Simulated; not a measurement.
# Neighbours in PbS, shell by shell

PbS in the tetragonal space group P4/nmm; a = 4.121 Å and c = 11.286 Å. This is the relaxed structure, by LDA.

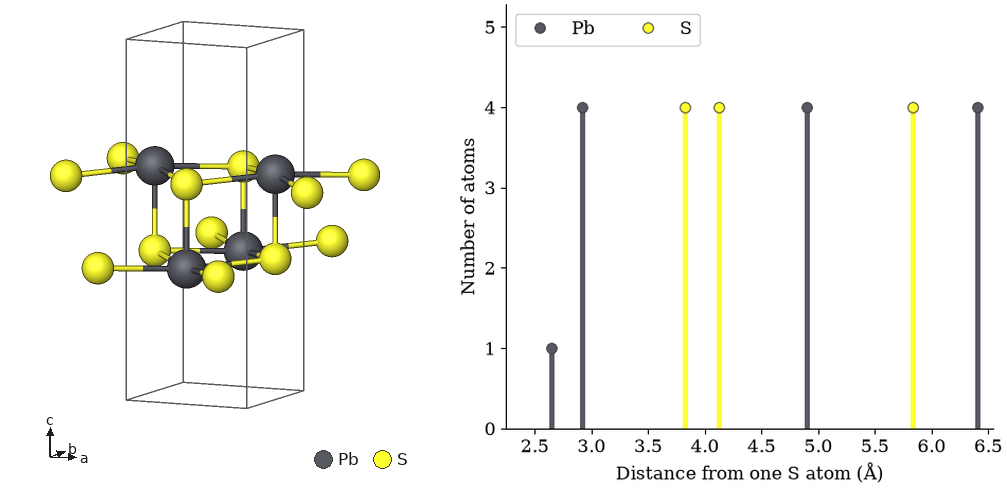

Counting outward from one S, the atoms come in shells: 1 Pb at 2.64 Å, 4 Pb at 2.92 Å, 4 S at 3.82 Å and 4 S at 4.12 Å. These are the distances at which a pair distribution function of the crystal peaks. The nearest other S atoms lie 3.82 Å away, 1.45 times as far as the first shell.

| distance (Å) | element | atoms |
| --- | --- | --- |
| 2.645 | Pb | 1 |
| 2.919 | Pb | 4 |
| 3.825 | S | 4 |
| 4.121 | S | 4 |
| 4.897 | Pb | 4 |
| 5.828 | S | 4 |
| 6.400 | Pb | 4 |

PbS normally takes another structure (Fm3̄m).

Run time: 29 s on 2 threads of Intel Xeon Platinum 8488C (Sapphire Rapids), shared host (cell relaxation, LDA, PbS, 4 atoms, k-mesh 4×6×6, cutoff 420 eV).
